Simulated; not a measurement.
## A scaling study of G0W0 on NaHO (P2_1/m)

Aim: time one G0W0 calculation on NaHO (P2_1/m) in larger cells, without symmetry and on fewer threads.

Calculated with an electronic-structure code; G0W0 on LDA, plane waves, PAW.

### Step 1. Starting point

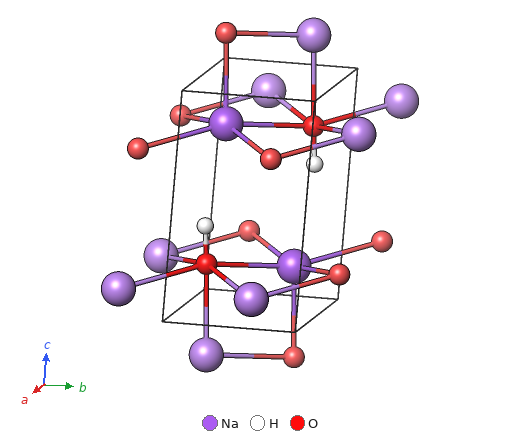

The starting structure, seen slightly off an axis (sodium purple, hydrogen white, oxygen red). Some periodic images of atoms are drawn too.

The cell is the Materials Project's (PBE, PBE+U or r2SCAN) relaxed one; the ions were relaxed with LDA. The default PAW set here is soft_2. Its files were made with PBE.

### Step 2. 6 atoms (1×1×1 cells), 4×4×2 mesh

Now the one-shot GW correction: screening in the RPA, then the self-energy of the levels asked for.

The input, input.yaml:

```yaml
crystal:
  lattice:
    - [3.3778928494, 0.0, 0.0]
    - [0.0, 3.3720636, 0.0]
    - [-1.5551686054, 0.0, 5.386956247]
  atoms:
    - { symbol: Na, position: [0.6666984199, 0.25, 0.8209722822] }
    - { symbol: Na, position: [0.3333015801, 0.75, 0.1790277178] }
    - { symbol: H, position: [0.967018579, 0.25, 0.4216768019] }
    - { symbol: H, position: [0.032981421, 0.75, 0.5783231981] }
    - { symbol: O, position: [0.1434401773, 0.75, 0.7586469951] }
    - { symbol: O, position: [0.8565598227, 0.25, 0.2413530049] }
kpoints:
  mp_grid: { grid: [4, 4, 2] }
hamiltonian:
  xc: lda
scf:
  occupations: { method: fixed }
gw:
  n_empty_bands: 64
  ecut_chi: 60.0
  qp_bands: [v1, c1]
  qp_kpoints: band_edges
  screening: { model: contour_deformation }
```

On the command line:

```sh
> dft run input.yaml --threads 16 --pin off --max-ram 36864MiB --backend cpu --events-out ev --progress --plain --runs-dir out
```

Numbers of over 12 decimals in the logs are rounded to 6 here.

Output:

```text
Engine: dft, aarch64-unknown-linux-gnu
Pseudopotentials: kind: paw
Pseudopotential: Na, paw, valence charge 9, recommended cutoff 420 eV (normal), Na.paw
Pseudopotential: H, paw, valence charge 1, recommended cutoff 420 eV (normal), H.paw
Pseudopotential: O, paw, valence charge 6, recommended cutoff 420 eV (normal), O.paw
Functional definition: SPW92
  exchange = slater_x
  correlation = pw_c
Crystal: 6 atoms, lattice volume = 61.360 Å³
Basis set: ecut = 420 eV, 1197 PW (Γ)
Bands: 22, of which v1, the nominal top of the filled ones, is band 16 counted from 1 (15 counted from 0)
Symmetry: 4 space group operations
Space group: P21/m (ITA 11), of the structure as read, at distance tolerance 3.9e-5 Å
k-points: 18 of 32
Non-local potential: Na, projectors of the file, l = 0: 3, l = 1: 2, l = 2: 1
Non-local potential: H, projectors of the file, l = 0: 2, l = 1: 1
Non-local potential: O, projectors of the file, l = 0: 2, l = 1: 2, l = 2: 1
PAW form: soft (Blöchl's): semilocal exchange-correlation on the pseudo side does not see the compensation charge
PAW frozen core: Na, regenerated for the run's functional, and the local potential with it (the file was generated under x = pbe(κ = 0.804, μ = 0.219515), c = pbe(β = 0.066725))
PAW frozen core: O, regenerated for the run's functional, and the local potential with it (the file was generated under x = pbe(κ = 0.804, μ = 0.219515), c = pbe(β = 0.066725))
PAW one-centre angular grid: Na, 110 points (default); XC on 64 Gauss nodes
PAW one-centre angular grid: H, 110 points (default); XC on 64 Gauss nodes
PAW one-centre angular grid: O, 110 points (default); XC on 64 Gauss nodes
Initial density: superposition of atomic densities (neutral atoms: chi_scale 0, normalization atom), corrected by the library's trained network
Initial wavefunctions: pseudopotential atomic-orbital guess
Functional: x = slater, c = lda
SCF iter   1: F=—  HF=-4078.055486 eV  |F-HF|=—  |Δ(HF+E_count)|=         —  Δρ=1.45e-2  dr2=1.04e-1  ethr=1.77e-3  ⟨swp⟩=4.2  Hψ=1536  notcnv=0  defer=65
preconditioner: auto → none  [insulator: Δε(μ)=2.763 eV  Ē_g=21.406 eV  n_scr=14 (ndim 8)  ℏωp=25.1 eV  f_vac=0.092  ε∞_Penn≈2.4]
SCF iter   2: F=—  HF=-4078.023567 eV  |F-HF|=—  |Δ(HF+E_count)|=   3.19e-2  Δρ=7.96e-3  dr2=2.21e-2  ethr=3.24e-4  ⟨swp⟩=2.1  Hψ=696  notcnv=0  defer=72
SCF iter   3: F=—  HF=-4078.017326 eV  |F-HF|=—  |Δ(HF+E_count)|=   6.24e-3  Δρ=2.27e-3  dr2=2.59e-3  ethr=6.92e-5  ⟨swp⟩=2.0  Hψ=550  notcnv=0  defer=72
SCF iter   4: F=—  HF=-4078.016586 eV  |F-HF|=—  |Δ(HF+E_count)|=   7.40e-4  Δρ=7.58e-4  dr2=2.03e-4  ethr=8.09e-6  ⟨swp⟩=2.0  Hψ=488  notcnv=0  defer=70
SCF iter   5: F=—  HF=-4078.016519 eV  |F-HF|=—  |Δ(HF+E_count)|=   6.65e-5  Δρ=1.17e-4  dr2=6.20e-6  ethr=6.34e-7  ⟨swp⟩=2.6  Hψ=493  notcnv=0  defer=27
SCF iter   6: F=—  HF=-4078.016518 eV  |F-HF|=—  |Δ(HF+E_count)|=   1.55e-6  Δρ=2.20e-5  dr2=1.41e-7  ethr=1.94e-8  ⟨swp⟩=2.9  Hψ=667  notcnv=0  defer=26
SCF iter   7: F=-4078.016518 eV  HF=-4078.016518 eV  |F-HF|=2.75e-10  |Δ(HF+E_count)|=   9.65e-9  Δρ=2.50e-6  dr2=1.71e-9  ethr=3.13e-10  ⟨swp⟩=7.2  Hψ=1301  notcnv=0
SCF 1 converged in 7 iterations: F = -4078.016518 eV  dr2 = 1.71e-9
[...]
NSCF: frozen V_eff on 18 k-points
G₀W₀ screening: q 1/18
[... further progress lines ...]
NSCF: frozen V_eff on 1 k-points
NSCF: frozen V_eff on 1 k-points
SCF converged after 7 iterations
Free energy (F): -4078.016518 eV
Harris-Foulkes:  -4078.016518 eV  (|F-HF|=2.75e-10)
Internal energy: -4078.016518 eV  (E = F + TS)
E sigma→0 (E₀):  -4078.016518 eV
Fermi energy:    1.837995 eV
--- Per-component energies (eV) ---
  E_band       = -476.069590
  E_kinetic    = 618.938423
  E_local      = -3288.493495  (includes V_loc(G=0)·N_el)
  E_nonlocal   = 337.063340
  E_hartree    = 1160.861769
  E_xc         = -239.611433
  E_vxc        = -309.689706  (∫ρ·V_xc dr)
  E_paw        = -784.839268  (= ΣΔE_a)
  E_vpaw       = -155.616026  (= ΣTr[D̂ρ^β])
  E_aug_tail   = 0.002603  (compensation charges beyond the density's cutoff)
  E_ewald      = -1882.414079
  E_core_change = 0.475623  (= ΣΔE_core)
  E_smearing   = -0.000000  (= −TS)
  E_closure    = 0.000000  (closes the sum)
  Σ components = -4078.016518   (vs F -4078.016518, Δ=0.00e0)
--- Band table (eV; the first three rows and the last of 18) ---
  k-point 0: bands = [... 12 lower, 1.3119, 1.5633, 1.6285, 1.8380, 4.7647, 10.2917, 10.6128, 12.6305, ... 2 higher]
  k-point 1: bands = [... 12 lower, 1.4000, 1.4648, 1.6617, 1.8034, 5.9915, 8.2951, 11.7492, 12.0625, ... 2 higher]
  k-point 2: bands = [... 12 lower, 0.6295, 0.7911, 1.5825, 1.6265, 6.1546, 10.5834, 10.7873, 12.3467, ... 2 higher]
  k-point 17: bands = [... 12 lower, 0.3951, 0.3951, 0.8005, 0.8005, 10.0984, 10.0984, 10.5430, 10.5430, ... 2 higher]
--- G₀W₀: contour deformation, 6 samples at zero and on the imaginary axis and 2 off it, 32 q-points, 64 empty bands' worth ---
  eigenvalues of the whole cell's RPA ε∞ on this k-mesh (on a slab, of 1 + 4πα/V) = 2.3172, 2.4371, 2.6524; static W/v taken at q = 0 is 0.407338
  gw.qp_kpoints: band_edges: 10 of 18 stored k-points solved, in 1 pass; an edge of the gap read off the rows below is read off those points alone
    valence top: of the k-points left out ik 9 came nearest to being solved in a further pass, in band 16 (counted from 1, as in the quasiparticle table): it holds the edge there only if its correction is more favourable than any solved in that band by at least 0.569 eV; those differ by 0.088 eV
    conduction bottom: of the k-points left out ik 8 came nearest to being solved in a further pass, in band 17 (counted from 1, as in the quasiparticle table): it holds the edge there only if its correction is more favourable than any solved in that band by at least 2.348 eV; those differ by 0.417 eV
    ik  band        ε_KS         Σx   Σc(E_QP)       V_xc       Z   E_QP_lin       E_QP  E_QP is
     0    16      1.8380   -26.0594     4.5966   -20.3170  0.7616     0.6637     0.6921  root
     0    17      4.7647    -6.3592    -3.1870   -11.0048  0.8434     6.2570     6.2232  root
     1    16      1.8034   -26.0969     4.6679   -20.2308  0.7601     0.5727     0.6052  root
     1    17      5.9915    -7.0700    -3.2450   -11.9783  0.8315     7.7070     7.6548  root
     2    16      1.6265   -25.8760     4.6988   -19.9436  0.7586     0.3573     0.3929  root
     2    17      6.1546    -8.1220    -2.9826   -12.6960  0.8275     7.7937     7.7460  root
     3    16      1.7534   -26.0037     4.6840   -20.1151  0.7593     0.5156     0.5488  root
     3    17      6.7922    -7.3051    -3.2733   -12.2780  0.8249     8.5523     8.4918  root
     4    16      1.6132   -25.7598     4.6958   -19.8384  0.7582     0.3524     0.3875  root
     4    17      8.4412    -7.5290    -3.4370   -12.7409  0.8095    10.3000    10.2160  root
     5    16      1.6161   -25.7704     4.6961   -19.8497  0.7582     0.3563     0.3914  root
     5    17      8.1246    -5.8677    -3.5424   -11.0513  0.8261     9.8284     9.7658  root
     6    16      1.7924   -25.9819     4.6189   -20.2060  0.7608     0.6059     0.6354  root
     6    17      6.1556    -7.9922    -3.0906   -12.7186  0.8286     7.8411     7.7913  root
     7    16      1.7079   -25.8957     4.6327   -20.0836  0.7602     0.4972     0.5285  root
     7    17      6.6674    -7.6545    -3.2185   -12.5786  0.8253     8.4317     8.3730  root
    12    16      1.7365   -25.8924     4.6398   -20.0836  0.7600     0.5369     0.5675  root
    12    17      8.0569    -7.3913    -3.7291   -12.9956  0.8183    10.0203     9.9321  root
    13    16      1.7423   -25.8957     4.6394   -20.0874  0.7600     0.5429     0.5734  root
    13    17      7.9764    -7.2598    -3.7060   -12.8234  0.8211     9.9164     9.8341  root
```

Run time: 2.7 s. Hardware: 16 threads of Arm Neoverse V2, shared host; peak memory 0.54 GiB; 27 s of CPU time.

Reading the cycles: dr2 is the Hartree energy of the density residual (eV), the measure of convergence; HF is the Harris–Foulkes estimate of the energy, which meets the free energy F at convergence.

Numbers from this step:

```yaml
bands_summed: 80
rpa_eps_infinity_on_this_mesh_eigenvalues: 2.317, 2.437, 2.652
plane_waves_in_the_screening_matrix: 69
q_points_in_the_mesh: 32
g0w0_gap_on_the_mesh: 5.531 eV
k_of_the_valence_top: 0, 0, 0
k_of_the_conduction_bottom: 0, 0, 0
starting_gap_on_the_mesh: 2.927 eV
z_at_the_valence_top: 0.7616
z_at_the_conduction_bottom: 0.8434
least_direct_g0w0_gap_on_the_computed_points: 5.531 eV
```

The gap on the mesh goes from 2.93 eV to 5.53 eV, a correction of +2.60 eV. Between the two edge states, bare exchange in place of the xc potential would open the gap by 10.39 eV, and correlation takes back 7.78 eV.

### Step 3. No symmetry, 4×4×2 mesh

Changes to input.yaml since step 2:

```diff
@@ -12,2 +12,3 @@
     - { symbol: O, position: [0.8565598227, 0.25, 0.2413530049] }
+  symmetry: { detect: false }
 kpoints:
```

Output:

```text
[...]
Crystal: 6 atoms, lattice volume = 61.360 Å³
Basis set: ecut = 420 eV, 1197 PW (Γ)
Bands: 22, of which v1, the nominal top of the filled ones, is band 16 counted from 1 (15 counted from 0)
Symmetry: 1 space group operations
k-points: 20 of 32 (time reversal used)
[...]
3    17      6.7922    -7.3051    -3.2733   -12.2780  0.8249     8.5523     8.4918  root
[...]
14    16      1.7365   -25.8924     4.6398   -20.0836  0.7600     0.5369     0.5675  root
    14    17      8.0569    -7.3913    -3.7291   -12.9956  0.8183    10.0203     9.9321  root
    15    16      1.7423   -25.8957     4.6394   -20.0874  0.7600     0.5429     0.5734  root
    15    17      7.9764    -7.2598    -3.7060   -12.8234  0.8211     9.9164     9.8341  root
[key lines of the parts left out:]
SCF converged after 7 iterations
Free energy (F): -4078.016518 eV
Fermi energy:    1.837998 eV
```

Run time: 4.1 s. Hardware: 16 threads; peak memory 0.74 GiB.

Numbers from this step:

| Property | Result |
| --- | --- |
| bands summed | 80 |
| RPA ε∞ on this mesh (eigenvalues) | 2.317, 2.437, 2.652 |
| plane waves in the screening matrix | 69 |
| G0W0 gap on the mesh | 5.531 eV |
| k of the valence top | 0, 0, 0 |
| k of the conduction bottom | 0, 0, 0 |
| starting gap on the mesh | 2.927 eV |
| least direct G0W0 gap on the computed points | 5.531 eV |

Against the run with 4×4×2 mesh, 64 empty bands, screening to 60 eV, the gap moves by +0.000 eV.

### Step 4. 1 thread, 4×4×2 mesh

Changes to input.yaml since step 3:

```diff
@@ -12,3 +12,2 @@
     - { symbol: O, position: [0.8565598227, 0.25, 0.2413530049] }
-  symmetry: { detect: false }
 kpoints:
```

On the command line:

```sh
> dft run input.yaml --threads 1 --pin off --max-ram 36864MiB --backend cpu --events-out ev --progress --plain --runs-dir out
```

Output:

```text
[...]
Crystal: 6 atoms, lattice volume = 61.360 Å³
Basis set: ecut = 420 eV, 1197 PW (Γ)
Bands: 22, of which v1, the nominal top of the filled ones, is band 16 counted from 1 (15 counted from 0)
Symmetry: 4 space group operations
[...]
k-points: 18 of 32
[...]
3    17      6.7922    -7.3051    -3.2733   -12.2780  0.8249     8.5523     8.4918  root
[...]
12    16      1.7365   -25.8924     4.6398   -20.0836  0.7600     0.5369     0.5675  root
    12    17      8.0569    -7.3913    -3.7291   -12.9956  0.8183    10.0203     9.9321  root
    13    16      1.7423   -25.8957     4.6394   -20.0874  0.7600     0.5429     0.5734  root
    13    17      7.9764    -7.2598    -3.7060   -12.8234  0.8211     9.9164     9.8341  root
[key lines of the parts left out:]
SCF converged after 7 iterations
Free energy (F): -4078.016518 eV
Fermi energy:    1.837995 eV
```

Elapsed: 19 s, on 1 thread; peak memory 0.3 GiB.

(Unchanged from step 3.)

Against the run with 4×4×2 mesh, 64 empty bands, screening to 60 eV, the gap moves by +0.000 eV.

### Step 5. 2 threads, 4×4×2 mesh

input.yaml is that of step 4.

On the command line:

```sh
> dft run input.yaml --threads 2 --pin off --max-ram 36864MiB --backend cpu --events-out ev --progress --plain --runs-dir out
```

Output:

```text
[...]
Crystal: 6 atoms, lattice volume = 61.360 Å³
Basis set: ecut = 420 eV, 1197 PW (Γ)
Bands: 22, of which v1, the nominal top of the filled ones, is band 16 counted from 1 (15 counted from 0)
Symmetry: 4 space group operations
[...]
k-points: 18 of 32
[...]
3    17      6.7922    -7.3051    -3.2733   -12.2780  0.8249     8.5523     8.4918  root
[...]
12    16      1.7365   -25.8924     4.6398   -20.0836  0.7600     0.5369     0.5675  root
    12    17      8.0569    -7.3913    -3.7291   -12.9956  0.8183    10.0203     9.9321  root
    13    16      1.7423   -25.8957     4.6394   -20.0874  0.7600     0.5429     0.5734  root
    13    17      7.9764    -7.2598    -3.7060   -12.8234  0.8211     9.9164     9.8341  root
[key lines of the parts left out:]
SCF converged after 7 iterations
Free energy (F): -4078.016518 eV
Fermi energy:    1.837995 eV
```

Run time: 11 s. Hardware: 2 threads; peak memory 0.3 GiB.

(Unchanged from step 3.)

Against the run with 4×4×2 mesh, 64 empty bands, screening to 60 eV, the gap moves by +0.000 eV.

### Step 6. 4 threads, 4×4×2 mesh

input.yaml is that of step 5.

On the command line:

```sh
> dft run input.yaml --threads 4 --pin off --max-ram 36864MiB --backend cpu --events-out ev --progress --plain --runs-dir out
```

Output:

```text
[...]
Crystal: 6 atoms, lattice volume = 61.360 Å³
Basis set: ecut = 420 eV, 1197 PW (Γ)
Bands: 22, of which v1, the nominal top of the filled ones, is band 16 counted from 1 (15 counted from 0)
Symmetry: 4 space group operations
[...]
k-points: 18 of 32
[...]
3    17      6.7922    -7.3051    -3.2733   -12.2780  0.8249     8.5523     8.4918  root
[...]
12    16      1.7365   -25.8924     4.6398   -20.0836  0.7600     0.5369     0.5675  root
    12    17      8.0569    -7.3913    -3.7291   -12.9956  0.8183    10.0203     9.9321  root
    13    16      1.7423   -25.8957     4.6394   -20.0874  0.7600     0.5429     0.5734  root
    13    17      7.9764    -7.2598    -3.7060   -12.8234  0.8211     9.9164     9.8341  root
[key lines of the parts left out:]
SCF converged after 7 iterations
Free energy (F): -4078.016518 eV
Fermi energy:    1.837995 eV
```

Wall time 5.9 s (4 threads); peak memory 0.33 GiB; 21 s of CPU time.

(Unchanged from step 3.)

Against the run with 4×4×2 mesh, 64 empty bands, screening to 60 eV, the gap moves by +0.000 eV.

### Step 7. 8 threads, 4×4×2 mesh

input.yaml is that of step 6.

On the command line:

```sh
> dft run input.yaml --threads 8 --pin off --max-ram 36864MiB --backend cpu --events-out ev --progress --plain --runs-dir out
```

Output:

```text
[...]
Crystal: 6 atoms, lattice volume = 61.360 Å³
Basis set: ecut = 420 eV, 1197 PW (Γ)
Bands: 22, of which v1, the nominal top of the filled ones, is band 16 counted from 1 (15 counted from 0)
Symmetry: 4 space group operations
[...]
k-points: 18 of 32
[...]
3    17      6.7922    -7.3051    -3.2733   -12.2780  0.8249     8.5523     8.4918  root
[...]
12    16      1.7365   -25.8924     4.6398   -20.0836  0.7600     0.5369     0.5675  root
    12    17      8.0569    -7.3913    -3.7291   -12.9956  0.8183    10.0203     9.9321  root
    13    16      1.7423   -25.8957     4.6394   -20.0874  0.7600     0.5429     0.5734  root
    13    17      7.9764    -7.2598    -3.7060   -12.8234  0.8211     9.9164     9.8341  root
[key lines of the parts left out:]
SCF converged after 7 iterations
Free energy (F): -4078.016518 eV
Fermi energy:    1.837995 eV
```

Wall time 3.8 s (8 threads); peak memory 0.4 GiB.

(Unchanged from step 3.)

Against the run with 4×4×2 mesh, 64 empty bands, screening to 60 eV, the gap moves by +0.000 eV.

### Step 8. 12 atoms (1×2×1 cells), 4×2×2 mesh

The input, input.yaml:

```yaml
crystal:
  lattice:
    - [3.3778928494, 0.0, 0.0]
    - [0.0, 6.7441272, 0.0]
    - [-1.5551686054, 0.0, 5.386956247]
  atoms:
    - { symbol: Na, position: [0.6666984199, 0.125, 0.8209722822] }
    - { symbol: Na, position: [0.3333015801, 0.375, 0.1790277178] }
    - { symbol: H, position: [0.967018579, 0.125, 0.4216768019] }
    - { symbol: H, position: [0.032981421, 0.375, 0.5783231981] }
    - { symbol: O, position: [0.1434401773, 0.375, 0.7586469951] }
    - { symbol: O, position: [0.8565598227, 0.125, 0.2413530049] }
    - { symbol: Na, position: [0.6666984199, 0.625, 0.8209722822] }
    - { symbol: Na, position: [0.3333015801, 0.875, 0.1790277178] }
    - { symbol: H, position: [0.967018579, 0.625, 0.4216768019] }
    - { symbol: H, position: [0.032981421, 0.875, 0.5783231981] }
    - { symbol: O, position: [0.1434401773, 0.875, 0.7586469951] }
    - { symbol: O, position: [0.8565598227, 0.625, 0.2413530049] }
kpoints:
  mp_grid: { grid: [4, 2, 2] }
hamiltonian:
  xc: lda
scf:
  occupations: { method: fixed }
gw:
  n_empty_bands: 128
  ecut_chi: 60.0
  qp_bands: [v1, c1]
  qp_kpoints: band_edges
  screening: { model: contour_deformation }
```

On the command line:

```sh
> dft run input.yaml --threads 16 --pin off --max-ram 36864MiB --backend cpu --events-out ev --progress --plain --runs-dir out
```

Output:

```text
[...]
Crystal: 12 atoms, lattice volume = 122.720 Å³
Basis set: ecut = 420 eV, 2405 PW (Γ)
Bands: 44, of which v1, the nominal top of the filled ones, is band 32 counted from 1 (31 counted from 0)
Symmetry: 8 space group operations
[...]
k-points: 12 of 16
[...]
3    33      6.7922    -7.3052    -3.2735   -12.2780  0.8249     8.5521     8.4916  root
[...]
8    32      1.7366   -25.8923     4.6401   -20.0835  0.7600     0.5372     0.5678  root
     8    33      8.0569    -7.3913    -3.7294   -12.9956  0.8183    10.0200     9.9318  root
     9    32      1.7424   -25.8957     4.6396   -20.0874  0.7600     0.5432     0.5737  root
     9    33      7.9764    -7.2598    -3.7064   -12.8234  0.8211     9.9159     9.8337  root
[key lines of the parts left out:]
SCF converged after 7 iterations
Free energy (F): -8156.033036 eV
Fermi energy:    1.838043 eV
```

It took 6.9 s on 16 threads; peak memory 1.1 GiB.

This step gave:

```yaml
bands_summed: 160
rpa_eps_infinity_on_this_mesh_eigenvalues: 2.317, 2.437, 2.652
plane_waves_in_the_screening_matrix: 137
g0w0_gap_on_the_mesh: 5.531 eV
k_of_the_valence_top: 0, 0, 0
k_of_the_conduction_bottom: 0, 0, 0
starting_gap_on_the_mesh: 2.927 eV
least_direct_g0w0_gap_on_the_computed_points: 5.531 eV
```

The gap on the mesh goes from 2.93 eV to 5.53 eV, a correction of +2.60 eV. Between the two edge states, bare exchange in place of the xc potential would open the gap by 10.39 eV, and correlation takes back 7.78 eV.

(Part 1 of 2 ends here.)

[Paths, hosts, dates, memory and timing lines, banners, echoed tables and standing remarks are left out of the program output.]

[Logs are printed without paths, hosts, clocks, repeated set-up lines and the standing remarks that a program may print on its own settings, such as how far it seeks lower states.]

[Runs of the session that timed out or met a known fault of the program may be left out.]

[Cells called generated may have been cut or substituted from an entry of the Crystallography Open Database or the Materials Project.]

[Hosts, paths, dates, database ids (printed as entryN), source tags and the programs' standing remarks are cut or masked in the printed files.]
